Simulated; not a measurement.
# The substitutional impurity Au_Zn in ZnO (P6_3mc) at charge +1

Aim: the structure, spin and electronic states of Au_Zn in ZnO (P6_3mc) with charge +1. The model is a cell of 72 host atoms with 1 Zn taken out and 1 Au put in.

Calculated with an electronic-structure code; plane-wave PAW DFT, r2SCAN; relaxation and single points of a defect supercell at fixed charge in a uniform background.

## 1. The structure

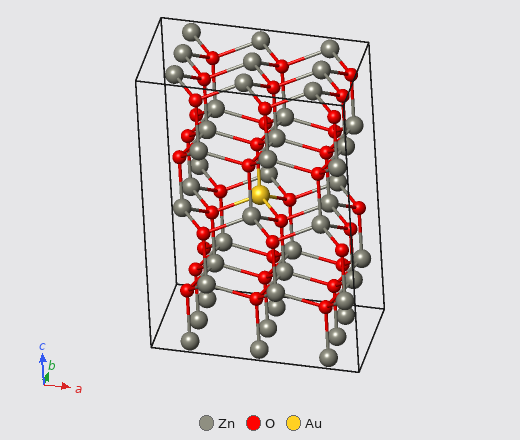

Start, viewed slightly off an axis; zinc grey, oxygen red, gold yellow. Some periodic images of atoms are drawn too.

The cell holds 72 atoms: 35 Zn, 36 O and 1 Au. Its edges and angles: a = 9.705 Å, b = 9.705 Å, c = 10.424 Å, α = 90.0°, β = 90.0°, γ = 120.0°. It derives from ZnO (space group P6_3mc). Nearest the centre at fractional (0.444, 0.556, 0.500): Au38 at 0.00 Å, O11 at 1.97 Å, O43 at 1.97 Å, O35 at 1.97 Å, O40 at 1.98 Å, Zn9 at 3.21 Å, Zn41 at 3.21 Å, Zn13 at 3.21 Å. The cell carries charge +1.

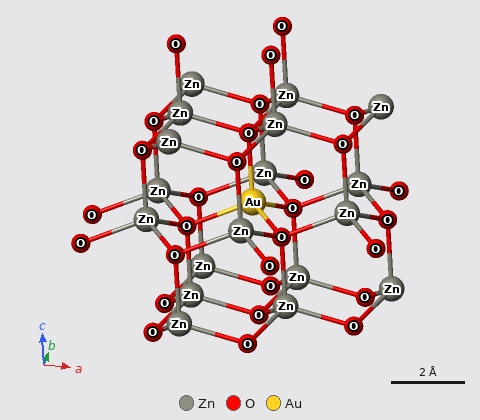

The atoms within 5 Å of the centre.

The host's dielectric constants go in as inputs: (5.30, 5.30, 5.34) for the electrons alone, (10.07, 10.07, 10.93) with the ions, from a response run on this crystal (DFPT, PBEsol) at that run's own cell.

The cell's shortest repeat is 9.7 Å.

## 2. Geometry, r2SCAN

Random displacements of about 0.05 Å break the site symmetry at the start, so that the relaxation can reach a distorted minimum if there is one. Forces are taken at one point at (¼, ¼, ¼). The cell holds 1 electron fewer than the neutral one, with a uniform background that keeps it neutral on the whole.

The input, qp1.relax/input.yaml:

```yaml
crystal:
  lattice:
    - [9.70468648, 0.0, 0.0]
    - [-4.85234324, 8.40450503, 0.0]
    - [0.0, 0.0, 10.424417]
  atoms:
    - { symbol: Zn, position: [0.22222222, 0.11111111, 0.25020876] }
    - { symbol: Zn, position: [0.11111111, 0.22222222, 0.00020876] }
    - { symbol: O, position: [0.22222222, 0.11111111, 0.43994624] }
    - { symbol: O, position: [0.11111111, 0.22222222, 0.18994624] }
    - { symbol: Zn, position: [0.22222222, 0.11111111, 0.75020876] }
    - { symbol: Zn, position: [0.11111111, 0.22222222, 0.50020876] }
    - { symbol: O, position: [0.22222222, 0.11111111, 0.93994624] }
    - { symbol: O, position: [0.11111111, 0.22222222, 0.68994624] }
    - { symbol: Zn, position: [0.22222222, 0.44444444, 0.25020876] }
    - { symbol: Zn, position: [0.11111111, 0.55555556, 0.00020876] }
    - { symbol: O, position: [0.22222222, 0.44444444, 0.43994624] }
    - { symbol: O, position: [0.11111111, 0.55555556, 0.18994624] }
    - { symbol: Zn, position: [0.22222222, 0.44444444, 0.75020876] }
    - { symbol: Zn, position: [0.11111111, 0.55555556, 0.50020876] }
    - { symbol: O, position: [0.22222222, 0.44444444, 0.93994624] }
    - { symbol: O, position: [0.11111111, 0.55555556, 0.68994624] }
    - { symbol: Zn, position: [0.22222222, 0.77777778, 0.25020876] }
    - { symbol: Zn, position: [0.11111111, 0.88888889, 0.00020876] }
    - { symbol: O, position: [0.22222222, 0.77777778, 0.43994624] }
    - { symbol: O, position: [0.11111111, 0.88888889, 0.18994624] }
    - { symbol: Zn, position: [0.22222222, 0.77777778, 0.75020876] }
    - { symbol: Zn, position: [0.11111111, 0.88888889, 0.50020876] }
    - { symbol: O, position: [0.22222222, 0.77777778, 0.93994624] }
    - { symbol: O, position: [0.11111111, 0.88888889, 0.68994624] }
    - { symbol: Zn, position: [0.55555556, 0.11111111, 0.25020876] }
    - { symbol: Zn, position: [0.44444444, 0.22222222, 0.00020876] }
    - { symbol: O, position: [0.55555556, 0.11111111, 0.43994624] }
    - { symbol: O, position: [0.44444444, 0.22222222, 0.18994624] }
    - { symbol: Zn, position: [0.55555556, 0.11111111, 0.75020876] }
    - { symbol: Zn, position: [0.44444444, 0.22222222, 0.50020876] }
    - { symbol: O, position: [0.55555556, 0.11111111, 0.93994624] }
    - { symbol: O, position: [0.44444444, 0.22222222, 0.68994624] }
    - { symbol: Zn, position: [0.55555556, 0.44444444, 0.25020876] }
    - { symbol: Zn, position: [0.44444444, 0.55555556, 0.00020876] }
    - { symbol: O, position: [0.55555556, 0.44444444, 0.43994624] }
    - { symbol: O, position: [0.44444444, 0.55555556, 0.18994624] }
    - { symbol: Zn, position: [0.55555556, 0.44444444, 0.75020876] }
    - { symbol: Au, position: [0.44444444, 0.55555556, 0.50020876] }
    - { symbol: O, position: [0.55555556, 0.44444444, 0.93994624] }
    - { symbol: O, position: [0.44444444, 0.55555556, 0.68994624] }
    - { symbol: Zn, position: [0.55555556, 0.77777778, 0.25020876] }
    - { symbol: Zn, position: [0.44444444, 0.88888889, 0.00020876] }
    - { symbol: O, position: [0.55555556, 0.77777778, 0.43994624] }
    - { symbol: O, position: [0.44444444, 0.88888889, 0.18994624] }
    - { symbol: Zn, position: [0.55555556, 0.77777778, 0.75020876] }
    - { symbol: Zn, position: [0.44444444, 0.88888889, 0.50020876] }
    - { symbol: O, position: [0.55555556, 0.77777778, 0.93994624] }
    - { symbol: O, position: [0.44444444, 0.88888889, 0.68994624] }
    - { symbol: Zn, position: [0.88888889, 0.11111111, 0.25020876] }
    - { symbol: Zn, position: [0.77777778, 0.22222222, 0.00020876] }
    - { symbol: O, position: [0.88888889, 0.11111111, 0.43994624] }
    - { symbol: O, position: [0.77777778, 0.22222222, 0.18994624] }
    - { symbol: Zn, position: [0.88888889, 0.11111111, 0.75020876] }
    - { symbol: Zn, position: [0.77777778, 0.22222222, 0.50020876] }
    - { symbol: O, position: [0.88888889, 0.11111111, 0.93994624] }
    - { symbol: O, position: [0.77777778, 0.22222222, 0.68994624] }
    - { symbol: Zn, position: [0.88888889, 0.44444444, 0.25020876] }
    - { symbol: Zn, position: [0.77777778, 0.55555556, 0.00020876] }
    - { symbol: O, position: [0.88888889, 0.44444444, 0.43994624] }
    - { symbol: O, position: [0.77777778, 0.55555556, 0.18994624] }
    - { symbol: Zn, position: [0.88888889, 0.44444444, 0.75020876] }
    - { symbol: Zn, position: [0.77777778, 0.55555556, 0.50020876] }
    - { symbol: O, position: [0.88888889, 0.44444444, 0.93994624] }
    - { symbol: O, position: [0.77777778, 0.55555556, 0.68994624] }
    - { symbol: Zn, position: [0.88888889, 0.77777778, 0.25020876] }
    - { symbol: Zn, position: [0.77777778, 0.88888889, 0.00020876] }
    - { symbol: O, position: [0.88888889, 0.77777778, 0.43994624] }
    - { symbol: O, position: [0.77777778, 0.88888889, 0.18994624] }
    - { symbol: Zn, position: [0.88888889, 0.77777778, 0.75020876] }
    - { symbol: Zn, position: [0.77777778, 0.88888889, 0.50020876] }
    - { symbol: O, position: [0.88888889, 0.77777778, 0.93994624] }
    - { symbol: O, position: [0.77777778, 0.88888889, 0.68994624] }
  host:
    repeats: [3, 3, 2]
    atoms:
      - { symbol: Zn, position: [0.66666667, 0.33333333, 0.50041752] }
      - { symbol: Zn, position: [0.33333333, 0.66666667, 0.00041752] }
      - { symbol: O, position: [0.66666667, 0.33333333, 0.87989248] }
      - { symbol: O, position: [0.33333333, 0.66666667, 0.37989248] }
total_charge: 1
basis:
  ecutwfc: 500
  xc_grid: 2
hamiltonian:
  xc: r2scan
  pseudopotentials: { kind: paw, paw: { folder: soft_1 } }
kpoints:
  mp_grid: { grid: [1, 1, 1], shift: [0.25, 0.25, 0.25] }
scf:
  occupations: { method: fixed }
  max_iter: 100
output:
  forces: true
  charged_corrections:
    epsilon: [5.3, 5.3, 5.34]
    static_epsilon: [10.07, 10.07, 10.93]
    defect_position: [0.444444, 0.555556, 0.500209]
relax:
  f_tol: 0.02
  max_steps: 80
  random_displacement: { amplitude: 0.05, seed: 6270 }
checkpoint:
  write: "../qp1.relax.run"
  compress: false
  write_wavefunctions: true
  write_every: 100000
```

Started as:

```sh
dft run input.yaml --threads 4 --pin off --max-ram 15073MiB --backend cpu --events-out ev --progress --plain --runs-dir out
```

Numbers of over 12 decimals in the logs are rounded to 6 here.

The program printed:

```text
[... repeated set-up lines and file paths are left out, and long positions are rounded to six places ...]
Engine: dft, aarch64-unknown-linux-gnu
Pseudopotentials: kind: paw
Pseudopotential: Zn, paw, valence charge 12, recommended cutoff 500 eV (meta_gga), soft_1/Zn.paw
Pseudopotential: O, paw, valence charge 6, recommended cutoff 500 eV (meta_gga), soft_1/O.paw
Pseudopotential: Au, paw, valence charge 19, recommended cutoff 500 eV (meta_gga), soft_1/Au.paw
Functional definition: r2SCAN
  parameter k0 = 0.174
  parameter k1 = 0.065
  parameter a1 = 4.9479
  exchange = r2scan_x(k0 = k0, k1 = k1, a1 = a1)
  correlation = r2scan_c
Crystal: 72 atoms, lattice volume = 850.248 Å³
Basis set: ecut = 500 eV, 21561 PW (Γ), exchange–correlation on 144×144×160 points (8 copies of the dense FFT grid, shifted against one another)
Bands: 399, of which v1, the nominal top of the filled ones, is band 327 counted from 1 (326 counted from 0)
Symmetry: 1 space group operations
k-points: 1
Non-local potential: Zn, projectors of the file, l = 0: 2, l = 1: 2, l = 2: 3, l = 3: 1
Non-local potential: O, projectors of the file, l = 0: 2, l = 1: 2, l = 2: 1
Non-local potential: Au, projectors of the file, l = 0: 3, l = 1: 2, l = 2: 2, l = 3: 1
PAW form: soft (Blöchl's): semilocal exchange-correlation on the pseudo side does not see the compensation charge
PAW frozen core: Zn, regenerated for the run's functional (the file was generated under x = pbe(κ = 0.804, μ = 0.219515), c = pbe(β = 0.066725))
PAW frozen core: O, regenerated for the run's functional (the file was generated under x = pbe(κ = 0.804, μ = 0.219515), c = pbe(β = 0.066725))
PAW frozen core: Au, regenerated for the run's functional (the file was generated under x = pbe(κ = 0.804, μ = 0.219515), c = pbe(β = 0.066725))
PAW one-centre angular grid: Zn, 590 points (default); XC on 160 Gauss nodes
PAW one-centre angular grid: O, 302 points (default); XC on 160 Gauss nodes
PAW one-centre angular grid: Au, 590 points (default); XC on 160 Gauss nodes
Initial density: superposition of atomic densities (chi_scale 0.1, normalization cell, long waves kept (reshape's long-wave potential 0.45 eV rms))
Initial wavefunctions: pseudopotential atomic-orbital guess
Functional: x = r2scan, c = r2scan; τ floored in thin density (d = 2e-4 eV/Å³)
SCF iter   1: F=—  HF=-150094.701222 eV  |F-HF|=—  |Δ(HF+E_count)|=         —  Δρ=1.68e-1  dr2=4.43e2  dr2_τ=1.07e1  ethr=3.10e-3  ⟨swp⟩=4.0  Hψ=1456  notcnv=0  defer=70
preconditioner: auto → Resta (q_TF=auto, 2.612 Å⁻¹)  ε∞=5.7  [insulator: Δε(μ)=0.035 eV  Ē_g=14.955 eV  n_scr=242 (ndim 8)  ℏωp=32.4 eV  f_vac=0.000  ε∞_Penn≈5.7]
SCF iter   2: F=—  HF=-150076.431540 eV  |F-HF|=—  |Δ(HF+E_count)|=    1.83e1  Δρ=7.59e-2  dr2=7.88e1  dr2_τ=1.86e1  ethr=3.10e-3  ⟨swp⟩=4.0  Hψ=1061  notcnv=0  defer=70
SCF iter   3: F=—  HF=-150061.371378 eV  |F-HF|=—  |Δ(HF+E_count)|=    1.51e1  Δρ=4.53e-2  dr2=2.96e1  dr2_τ=8.95e-1  ethr=3.10e-3  ⟨swp⟩=3.0  Hψ=772  notcnv=0  defer=70
SCF iter   4: F=—  HF=-150059.602255 eV  |F-HF|=—  |Δ(HF+E_count)|=    1.77e0  Δρ=3.65e-2  dr2=1.49e1  dr2_τ=1.14e0  ethr=3.10e-3  ⟨swp⟩=4.0  Hψ=777  notcnv=0  defer=70
SCF iter   5: F=—  HF=-150057.516893 eV  |F-HF|=—  |Δ(HF+E_count)|=    2.09e0  Δρ=1.76e-2  dr2=4.11e0  dr2_τ=1.13e-1  ethr=2.27e-3  ⟨swp⟩=2.0  Hψ=764  notcnv=0  defer=70
SCF iter   6: F=—  HF=-150057.429231 eV  |F-HF|=—  |Δ(HF+E_count)|=   8.77e-2  Δρ=2.63e-2  dr2=3.84e0  dr2_τ=3.13e-1  ethr=6.29e-4  ⟨swp⟩=3.0  Hψ=766  notcnv=0  defer=70
SCF iter   7: F=—  HF=-150056.950902 eV  |F-HF|=—  |Δ(HF+E_count)|=   4.78e-1  Δρ=6.66e-3  dr2=4.13e-1  dr2_τ=2.62e-2  ethr=5.86e-4  ⟨swp⟩=2.0  Hψ=760  notcnv=0  defer=70
SCF iter   8: F=—  HF=-150056.920687 eV  |F-HF|=—  |Δ(HF+E_count)|=   3.02e-2  Δρ=1.84e-2  dr2=1.45e0  dr2_τ=1.15e-1  ethr=6.31e-5  ⟨swp⟩=3.0  Hψ=661  notcnv=0  defer=70  recentre
SCF iter   9: F=—  HF=-150056.941769 eV  |F-HF|=—  |Δ(HF+E_count)|=   2.11e-2  Δρ=9.05e-3  dr2=3.41e-1  dr2_τ=3.28e-2  ethr=6.31e-5  ⟨swp⟩=3.0  Hψ=766  notcnv=0  defer=70
SCF iter  10: F=—  HF=-150056.932014 eV  |F-HF|=—  |Δ(HF+E_count)|=   9.76e-3  Δρ=8.28e-3  dr2=2.97e-1  dr2_τ=2.44e-2  ethr=5.22e-5  ⟨swp⟩=2.0  Hψ=338  notcnv=0  defer=70
SCF iter  11: F=—  HF=-150056.918124 eV  |F-HF|=—  |Δ(HF+E_count)|=   1.39e-2  Δρ=7.11e-3  dr2=2.07e-1  dr2_τ=1.40e-2  ethr=4.55e-5  ⟨swp⟩=2.0  Hψ=338  notcnv=0  defer=70
SCF iter  12: F=—  HF=-150056.919497 eV  |F-HF|=—  |Δ(HF+E_count)|=   1.37e-3  Δρ=1.31e-2  dr2=8.21e-1  dr2_τ=5.58e-2  ethr=3.16e-5  ⟨swp⟩=2.0  Hψ=663  notcnv=0  defer=70  recentre
SCF iter  13: F=—  HF=-150056.905720 eV  |F-HF|=—  |Δ(HF+E_count)|=   1.38e-2  Δρ=6.44e-3  dr2=1.97e-1  dr2_τ=9.81e-3  ethr=3.16e-5  ⟨swp⟩=2.0  Hψ=438  notcnv=0  defer=66
SCF iter  14: F=—  HF=-150056.898327 eV  |F-HF|=—  |Δ(HF+E_count)|=   7.39e-3  Δρ=3.33e-3  dr2=3.91e-2  dr2_τ=2.75e-3  ethr=3.01e-5  ⟨swp⟩=1.0  Hψ=334  notcnv=0  defer=65
SCF iter  15: F=—  HF=-150056.901880 eV  |F-HF|=—  |Δ(HF+E_count)|=   3.55e-3  Δρ=1.41e-2  dr2=7.73e-1  dr2_τ=6.02e-2  ethr=5.99e-6  ⟨swp⟩=2.0  Hψ=663  notcnv=0  defer=70  recentre
SCF iter  16: F=—  HF=-150056.896226 eV  |F-HF|=—  |Δ(HF+E_count)|=   5.65e-3  Δρ=3.49e-3  dr2=5.90e-2  dr2_τ=3.72e-3  ethr=5.99e-6  ⟨swp⟩=2.0  Hψ=336  notcnv=0  defer=65
[...]
relax step   6: F+E_penalty+E_count = -150059.73571817 eV  Δ(F+E_penalty+E_count) = -9.671e-2 eV  max|allowed force component| = 3.821e-1 eV/Å  Δτ_max = 0.1959 Å  (7 SCF iters, dr2 threshold 1.00e-4 eV, accepted)
relax step   7: F+E_penalty+E_count = -150059.79329381 eV  Δ(F+E_penalty+E_count) = -5.758e-2 eV  max|allowed force component| = 1.585e-1 eV/Å  Δτ_max = 0.0406 Å  (6 SCF iters, dr2 threshold 7.34e-5 eV, accepted)
relax step   8: F+E_penalty+E_count = -150059.79519564 eV  Δ(F+E_penalty+E_count) = -1.902e-3 eV  max|allowed force component| = 1.011e-1 eV/Å  Δτ_max = 0.0269 Å  (7 SCF iters, dr2 threshold 4.32e-6 eV, accepted)
relax step   9: F+E_penalty+E_count = -150059.79699528 eV  Δ(F+E_penalty+E_count) = -1.800e-3 eV  max|allowed force component| = 3.021e-2 eV/Å  Δτ_max = 0.0165 Å  (7 SCF iters, dr2 threshold 1.76e-6 eV, accepted)
[...]
relax step  10: F+E_penalty+E_count = -150059.79742329 eV  Δ(F+E_penalty+E_count) = -4.280e-4 eV  max|allowed force component| = 7.744e-3 eV/Å  Δτ_max = 0.0059 Å  (7 SCF iters, accepted)
NSCF: frozen V_eff on 1 k-points
the band table was solved once a step of the walk had ended and its energy, with any forces and stress, was formed, with the checks that follow a solve (1530 applications of the Hamiltonian). They found nothing against the state; [...]
iter 1 solved again at ethr=1.14e-11 eV; its pass at ethr=3.10e-3 eV (dr2=7.46e-8 eV) is discarded
SCF iter   1: F=—  HF=-150059.797423 eV  |F-HF|=—  |Δ(HF+E_count)|=         —  Δρ=2.69e-6  dr2=7.49e-8  dr2_τ=6.86e-9  ethr=1.14e-11  ⟨swp⟩=1.0  Hψ=1107  notcnv=0
SCF iter   2: F=-150059.797423 eV  HF=-150059.797423 eV  |F-HF|=6.46e-9  |Δ(HF+E_count)|=   8.56e-9  Δρ=1.18e-6  dr2=1.94e-8  dr2_τ=1.41e-9  ethr=1.14e-11  ⟨swp⟩=3.0  Hψ=1057  notcnv=0
SCF 11 converged in 2 iterations: F = -150059.797423 eV  dr2 = 1.94e-8
NSCF: frozen V_eff on 1 k-points
the band table was solved once a step of the walk had ended and its energy, with any forces and stress, was formed, with the checks that follow a solve (1128 applications of the Hamiltonian). They found nothing against the state; [...]
SCF converged after 2 iterations
Free energy (F): -150059.797423 eV
Harris-Foulkes:  -150059.797423 eV  (|F-HF|=6.46e-9)
Internal energy: -150059.797423 eV  (E = F + TS)
E sigma→0 (E₀):  -150059.797423 eV
Fermi energy:    6.941990 eV
--- Per-component energies (eV) ---
  E_band       = 492.809006
  E_kinetic    = 11755.245476
  E_local      = -80262.792560  (includes V_loc(G=0)·N_el)
  E_nonlocal   = 31070.334284
  E_hartree    = 30360.397854
  E_xc         = -5171.121216
  E_vxc        = -5711.566992  (∫ρ·V_xc dr)
  E_paw        = -82831.887734  (= ΣΔE_a)
  E_vpaw       = -17418.904507  (= ΣTr[D̂ρ^β])
  E_aug_tail   = 0.011884  (compensation charges beyond the density's cutoff)
  E_vtau       = 339.687621  (kinetic-family band-sum trace: ∫τ·v_τ [+ j·A + Jᵃ·Aᵃ] dr)
  E_ewald      = -54972.267493
  E_core_change = -7.717919  (= ΣΔE_core)
  E_smearing   = -0.000000  (= −TS)
  E_closure    = -0.000000  (closes the sum)
  E_deformation_potential = 14.356952  (in the stress; not in F)
  Σ components = -150059.797423   (vs F -150059.797423, Δ=0.00e0)
--- Forces (eV/Å), atoms counted from 1 ---
  atom   1  Zn     0.00071209     0.00064416     0.00350896
  atom   2  Zn     0.00064215    -0.00067000    -0.00234872
  [... 6 atoms left out ...]
  atom   9  Zn     0.00157681     0.00159324     0.00070616
  [... 1 atom left out ...]
  atom  11  O      0.00215815     0.00347015    -0.00207063
  [... 1 atom left out ...]
  atom  13  Zn    -0.00175462    -0.00266053    -0.00013473
  [... 19 atoms left out ...]
  atom  33  Zn    -0.00142864     0.00013935     0.00791243
  [... 1 atom left out ...]
  atom  35  O      0.00479151    -0.00253881    -0.00015912
  [... 2 atoms left out ...]
  atom  38  Au     0.00022749    -0.00154031     0.00077161
  [... 1 atom left out ...]
  atom  40  O     -0.00426375     0.00478458    -0.00165130
  atom  41  Zn    -0.00073126    -0.00170915     0.00190390
  [... 1 atom left out ...]
  atom  43  O     -0.00304189    -0.00420464    -0.00072662
  [... 1 atom left out ...]
  atom  45  Zn     0.00100174     0.00288628     0.00000872
  [... 27 atoms left out ...]
  max |Σ_I F_I| component: 1.20e-2 eV/Å
--- Charged-cell corrections in eV (Makov–Payne, q = +1.000 e, ε = [10.070, 10.070, 10.930]) ---
  F (periodic)     = -150059.797423  (uncorrected; the corrections below are reported, never added to it)
  E_corr1          = +0.209311  (monopole, q²α_M/2ε̄L, of the cell on which ε is isotropic)
  F Makov-Payne    = -150059.588112  (F + E_corr1; no measured alignment; for a localised charge, not one spread in a band: unchecked)
  no potential alignment in this run, which stands beside a crystal: run the host's input off dft write-host-input, and read the two finished runs by dft place-levels (neither reads a slab, a wire or a sheet, whose cell leaves a vacuum)
--- Band table (eV) ---
  k-point 0: bands = ["-100.2544", "-51.4399", "-50.8529", "-50.7772", [... 391 left out ...] "17.7607", "18.0103", "18.0629", "18.0738"]
--- Relaxed structure (10 steps of the walk, 10 accepted, 0 SCFs on fresh bases) ---
  F+E_penalty+E_count = -150059.79742329 eV   max|allowed force component| = 7.744e-3 eV/Å
  atoms:
    - { symbol: Zn, position: [0.224365, 0.107952, 0.249258] }
    - { symbol: Zn, position: [0.111524, 0.219558, -0.001725] }
    [... 6 atoms left out ...]
    - { symbol: Zn, position: [0.215458, 0.435727, 0.244802] }
    [... 1 atom left out ...]
    - { symbol: O, position: [0.190782, 0.411957, 0.440980] }
    [... 1 atom left out ...]
    - { symbol: Zn, position: [0.219600, 0.441813, 0.751432] }
    [... 19 atoms left out ...]
    - { symbol: Zn, position: [0.556554, 0.444431, 0.247512] }
    [... 1 atom left out ...]
    - { symbol: O, position: [0.552202, 0.448755, 0.435070] }
    [... 2 atoms left out ...]
    - { symbol: Au, position: [0.412552, 0.589320, 0.469300] }
    [... 1 atom left out ...]
    - { symbol: O, position: [0.439769, 0.561603, 0.685823] }
    - { symbol: Zn, position: [0.565166, 0.785297, 0.244823] }
    [... 1 atom left out ...]
    - { symbol: O, position: [0.589991, 0.810957, 0.440666] }
    [... 1 atom left out ...]
    - { symbol: Zn, position: [0.559436, 0.781564, 0.751384] }
    [... 27 atoms left out ...]
```

Elapsed: 6.8 min, on 4 threads of Arm Neoverse V1, shared host; peak memory 2.9 GiB.

[end of part 1 of 2]

[Logs are printed without paths, hosts, clocks, repeated set-up lines and the standing remarks that a program may print on its own settings, such as how far it seeks lower states.]

[Hosts, paths, dates, database ids (printed as entryN), source tags and the programs' standing remarks are cut or masked in the printed files.]

[A defect's name tells the site on which it was built; relaxed atoms can leave that site.]

[For some hosts the program warned that the k-mesh of the response run may be too coarse for force constants and the static dielectric constant; such warnings are not shown here.]
